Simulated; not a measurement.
# BH4O (doublet): one geometry, many settings at distance O1–H3 along a hydrogen transfer = 1.132 Å

What do other methods and options give for BH4O (doublet) at this geometry, and how long do they take?

Program: an electronic-structure code, Gaussian basis. Level of theory: the settings change from run to run. These are calculated values, not measurements.

10 further runs of the same task are left out: 1 for a mislabelled method, 8 that didn't finish, 1 set aside as unsound or not needed.

## 1. What is computed

The geometry derives from fragments relaxed apart (PBE0/def2-TZVP) and kept rigid, so it is no stationary point. A hydrogen atom is moved between rigid fragments.

6 atoms, charge 0, spin multiplicity 2.

Atoms are counted from 1 here; the program's logs count them from 0.

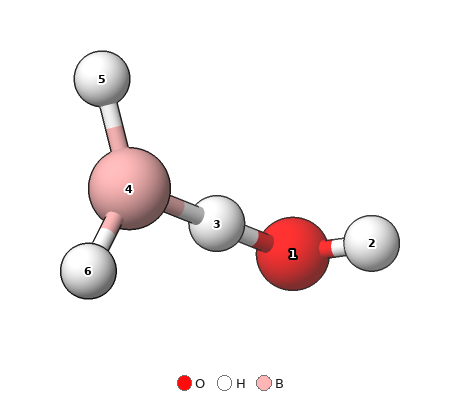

The structure; oxygen red, hydrogen white, boron pink; atoms are numbered from 1 in the order of the file.

## 2. CCSD(T) on ROHF/STO-3G

File in.yaml:

```yaml
crystal:
  periodic: [false, false, false]
  atoms:
    - {symbol: O, position_ang: [-1.073144, -0.030281, 0.000000]}
    - {symbol: H, position_ang: [-1.322453, 0.896295, 0.000000]}
    - {symbol: H, position_ang: [0.058856, -0.030281, 0.000000]}
    - {symbol: B, position_ang: [1.357856, -0.030281, 0.000000]}
    - {symbol: H, position_ang: [1.866929, -0.030281, 1.077008]}
    - {symbol: H, position_ang: [1.866929, -0.030281, -1.077009]}
basis:
  gaussian: {orbitals: STO-3G}
magnetization: {spin_polarized: false, initial_magnetization: 1}
correlation: {method: ccsd_t, electrons: outside_noble_gas}
accuracy: high
```

Run with:

```console
> dft run in.yaml --threads 1 --pin off --events-out ev --progress --plain --max-ram 2393MiB
```

The program printed (excerpt; [...] marks lines left out):

```text
Functional definition: HF
  name "HF"
  cite "Fock, Z. Phys. 61, 126 (1930) doi:10.1007/BF01340294"
  parent pbe
[...]
224 factors; integrals over basis functions are off by at most 3.4e-8 eV
[...]
mean field -2730.72274244 eV, -100.3522098341 hartree, gradient 2.2e-8 eV, S^2 0.750000; 5 other end points of the search recorded, 0 dependent functions left out
determinant -2730.72274244 eV, -100.3522098341 hartree, with singles and doubles -2733.40652101 eV, -100.4508368775 hartree
determinant -2729.28587094 eV, -100.2994057807 hartree, with singles and doubles -2731.56393899 eV, -100.3831232372 hartree
determinant -2728.42268511 eV, -100.2676842863 hartree, with singles and doubles -2731.61466438 eV, -100.3849873612 hartree
2 core orbitals not correlated: weight in the atoms' cores, before any rotation towards them, 1.000 or more for the frozen orbitals, at most 0.000 for the correlated occupied ones
reference -2730.72274244 eV, -100.3522098341 hartree; 7, 6 occupied and 5, 6 virtual orbitals, 224 factors
second order -1.78308542 eV of doubles, -0.12470479 eV of singles
cycle   1  -2.68373136 eV  change    4.7e-5 eV  update   4.7e-4
[...]
cycle  20  -2.68371444 eV  change  -5.1e-10 eV  update  9.5e-10
perturbative correction -0.01677632 eV, -0.0006165184 hartree
Total energy: -2733.42323319 eV, -100.4514510390 hartree
```

Wall time 0.51 s (1 thread of Arm Neoverse V1, shared host).

From the report: correlation -2.7005 eV; T1 0.018; largest double amplitude 0.07.

## 3. NEVPT4(SD)(13,7)/STO-3G

Edit in.yaml of step 2 so:

```diff
@@ -12,3 +12,3 @@
 magnetization: {spin_polarized: false, initial_magnetization: 1}
-correlation: {method: ccsd_t, electrons: outside_noble_gas}
-accuracy: high
+correlation: {method: fic_nevpt4_sd, electrons: outside_noble_gas, active_space: {window: {electrons: 13, orbitals: 7}}}
+scf: {lower_state_search: full}
```

Launched as before.

The program printed (excerpt; [...] marks lines left out):

```text
Functional definition: HF
  name "HF"
  cite "Fock, Z. Phys. 61, 126 (1930) doi:10.1007/BF01340294"
  parent pbe
[...]
185 factors; integrals over basis functions are off by at most 4.4e-5 eV
[...]
mean field -2730.72265129 eV, -100.3522064848 hartree, gradient 1.6e-6 eV, S^2 0.750000; 9 other end points of the search recorded, 0 dependent functions left out
reference -2730.72265129 eV, -100.3522064848 hartree; 9, 8 occupied and 5, 6 virtual orbitals, 185 factors
state -2730.72265129 eV, -100.3522064848 hartree
state -2730.72265129 eV, -100.3522064848 hartree; corrected -2733.21264578 eV, -100.4437120943 hartree
Total energy: -2733.21264578 eV, -100.4437120943 hartree
```

It took 0.57 s on 1 thread of Arm Neoverse V1, shared host.

From the report: 5 determinants; active occupations 2.00, 2.00, 2.00, 2.00, 2.00, 2.00, 1.00.

## 4. HF/cc-pVDZ

Edit in.yaml of step 3 so:

```diff
@@ -10,5 +10,5 @@
 basis:
-  gaussian: {orbitals: STO-3G}
-magnetization: {spin_polarized: false, initial_magnetization: 1}
-correlation: {method: fic_nevpt4_sd, electrons: outside_noble_gas, active_space: {window: {electrons: 13, orbitals: 7}}}
-scf: {lower_state_search: full}
+  gaussian: {orbitals: cc-pVDZ}
+magnetization: {spin_polarized: true, initial_magnetization: 1}
+hamiltonian: {xc: hf}
+output: {forces: true, orbitals: {seedname: orbitals}}
```

The command is unchanged.

The program printed (excerpt; [...] marks lines left out):

```text
Functional definition: HF
  name "HF"
  cite "Fock, Z. Phys. 61, 126 (1930) doi:10.1007/BF01340294"
  parent pbe
[...]
433 factors; integrals over basis functions are off by at most 1.4e-3 eV
[...]
mean field -2768.36460528 eV, -101.7355227791 hartree, gradient 2.9e-5 eV, S^2 0.773749; 0 other end points of the search recorded, 0 dependent functions left out
[...]
reference -2768.36460528 eV, -101.7355227791 hartree; 9, 8 occupied and 39, 40 virtual orbitals, 433 factors
Total energy: -2768.36460528 eV, -101.7355227791 hartree
Atom 0 at    -1.073144    -0.030281     0.000000 Å, force    -1.686731     0.120957    -0.000000 eV/Å
Atom 1 at    -1.322453     0.896295     0.000000 Å, force     0.406159    -0.317417     0.000000 eV/Å
Atom 2 at     0.058856    -0.030281     0.000000 Å, force    -1.123076     0.132239     0.000000 eV/Å
Atom 3 at     1.357856    -0.030281     0.000000 Å, force     1.959518     0.081137    -0.000000 eV/Å
Atom 4 at     1.866929    -0.030281     1.077008 Å, force     0.222065    -0.008458    -0.059516 eV/Å
Atom 5 at     1.866929    -0.030281    -1.077009 Å, force     0.222065    -0.008458     0.059516 eV/Å
Dipole moment:     0.253672     0.314613     0.000000 e Å
```

It took 0.39 s on 1 thread of Arm Neoverse V1, shared host.

From the report: ⟨S²⟩ of the determinant 0.774 (pure doublet: 0.75).

## 5. CCSD on ROHF/cc-pVDZ

Edit in.yaml of step 4 so:

```diff
@@ -11,4 +11,4 @@
   gaussian: {orbitals: cc-pVDZ}
-magnetization: {spin_polarized: true, initial_magnetization: 1}
-hamiltonian: {xc: hf}
-output: {forces: true, orbitals: {seedname: orbitals}}
+magnetization: {spin_polarized: false, initial_magnetization: 1}
+correlation: {method: ccsd, electrons: outside_noble_gas, diis_vectors: 12}
+scf: {lower_state_search: off}
```

Same command.

The program printed (excerpt; [...] marks lines left out):

```text
Functional definition: HF
  name "HF"
  cite "Fock, Z. Phys. 61, 126 (1930) doi:10.1007/BF01340294"
  parent pbe
[...]
433 factors; integrals over basis functions are off by at most 1.4e-3 eV
[...]
mean field -2768.09529344 eV, -101.7256257517 hartree, gradient 1.6e-6 eV, S^2 0.750000; 0 other end points of the search recorded, 0 dependent functions left out
2 core orbitals not correlated: weight in the atoms' cores, before any rotation towards them, 1.000 or more for the frozen orbitals, at most 0.000 for the correlated occupied ones
reference -2768.09529344 eV, -101.7256257517 hartree; 7, 6 occupied and 39, 40 virtual orbitals, 433 factors
second order -7.86288145 eV of doubles, -0.14734879 eV of singles
cycle   1  -8.41836295 eV  change   -4.0e-1 eV  update   6.6e-2
[...]
cycle  13  -8.72589330 eV  change    5.2e-6 eV  update   1.3e-5
Total energy: -2776.82118674 eV, -102.0462964156 hartree
Checks for a lower state left out: stability, starts, cluster_reference, orbital_swaps, neighbouring_geometries, increment
```

It took 1 s on 1 thread of Arm Neoverse V1, shared host.

From the report: correlation -8.7259 eV; T1 0.017; largest double amplitude 0.04.

## 6. The runs in one table

Where basis and cores are those of an earlier UCCSDT(Q)/cc-pVDZ run (-2777.0338 eV), and the state is the same kind, the miss against it is given.

| level | correlated | functions | energy (eV) | from UCCSDT(Q) (meV) | time |
| --- | --- | --- | --- | --- | --- |
| CCSD(T) on ROHF/STO-3G | outside noble gas | 14 | -2733.4232 |  | 0.51 s |
| NEVPT4(SD)(13,7)/STO-3G | outside noble gas | 14 | -2733.2126 |  | 0.57 s |
| HF/cc-pVDZ |  | 48 | -2768.3646 | 8669.2 | 0.39 s |
| CCSD on ROHF/cc-pVDZ | outside noble gas | 48 | -2776.8212 | 212.6 | 1 s |

## 7. Results

| quantity | value |
| --- | --- |
| runs | 4 |
| quickest | HF/cc-pVDZ, 0.39 s |
| slowest | CCSD on ROHF/cc-pVDZ, 1 s |

What this shows: Total energies in different bases, with other cores or another treatment of relativity can't be set against each other. CCSD on ROHF/cc-pVDZ took 3 times as long as HF/cc-pVDZ; the jobs differ in more than the method. Hartree-Fock, CASSCF and CASCI lack dynamic correlation by design.
